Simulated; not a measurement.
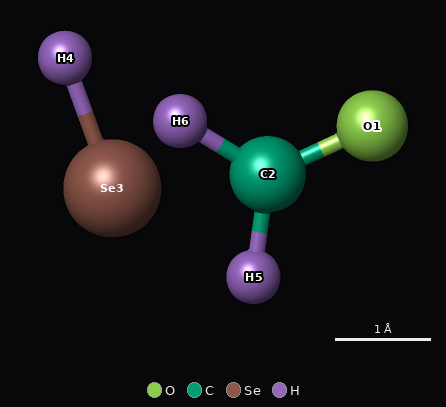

The input geometry (ball-and-stick view, seen at a tilt; atoms are numbered from 1 in the order of the input).

**Run report: CH₃OSe (charge −1), single-point calculation**

System: CH₃OSe, charge −1.
Method: RKS B3LYP-D4/def2-TZVPPD.

The geometry comes from this level: PBE0-D4/def2-TZVPD.

The input:
```yaml
crystal:
  periodic: [false, false, false]
  atoms:
    - {symbol: O, position_ang: [0.034549, 1.867783, -0.566414]}
    - {symbol: C, position_ang: [0.409108, 0.893165, 0.052623]}
    - {symbol: Se, position_ang: [-0.450250, -1.868186, -0.627748]}
    - {symbol: H, position_ang: [-1.711494, -1.721103, 0.116948]}
    - {symbol: H, position_ang: [1.349055, 0.365215, -0.183561]}
    - {symbol: H, position_ang: [-0.108203, 0.523902, 0.954195]}
basis:
  gaussian: {orbitals: "def2-TZVPPD.json"}
total_charge: -1
hamiltonian: {xc: {name: B3LYP}, dispersion: d4}
```

Run on 2 threads of Arm Neoverse V1, 95 GiB of memory available, shared host.

Command:
```bash
dft run in.yaml --threads 2 --pin off --events-out ev --progress --plain --max-ram 4352MiB
```

Log:
```
Functional definition: B3LYP
  name "B3LYP"
  cite "Stephens, Devlin, Chabalowski & Frisch, J. Phys. Chem. 98, 11623 (1994) doi:10.1021/j100096a001"
  cite "Becke, Phys. Rev. A 38, 3098 (1988) doi:10.1103/PhysRevA.38.3098"
  cite "Lee, Yang & Parr, Phys. Rev. B 37, 785 (1988) doi:10.1103/PhysRevB.37.785"
  cite "Vosko, Wilk & Nusair, Can. J. Phys. 58, 1200 (1980) doi:10.1139/p80-159"
  parameter a0 = 0.2
  parameter ax = 0.72
  parameter ac = 0.81
  exchange = (1 - a0 - ax)*slater_x + ax*b88_x + a0*exact_x
  correlation = (1 - ac)*vwn_rpa_c + ac*lyp_c
979 factors; their error is unknown
mean field evaluation 1: about -68485.1093 eV, gradient 1.6e1 eV
mean field evaluation 2: about -68485.2057 eV, gradient 1.2e1 eV
mean field evaluation 4: about -68485.7433 eV, gradient 8.2e-1 eV
mean field evaluation 8: about -68485.7450 eV, gradient 3.6e-2 eV
mean field evaluation 16: about -68485.9747 eV, gradient 5.1e-5 eV
mean field -68485.97474655 eV, -2516.8131504749 hartree, gradient 5.1e-5 eV, S^2 0.000000; 0 other end points of the search recorded, 0 dependent functions left out
reference -68485.97501159 eV, -2516.8131602146 hartree; 26, 26 occupied and 159, 159 virtual orbitals, 979 factors
Total energy: -68486.13034387 eV, -2516.8188685708 hartree
```

Summary:

| quantity | value |
| --- | --- |
| outcome | converged |
| total energy | −68486.1303 eV |
| mean-field energy | −68485.9750 eV |
| dispersion energy | −0.1553 eV |
| SCF solution under orbital rotations | stable |
| wall time | 3.8 s (CPU time 7.4 s) |
| peak memory | 0.38 GiB |
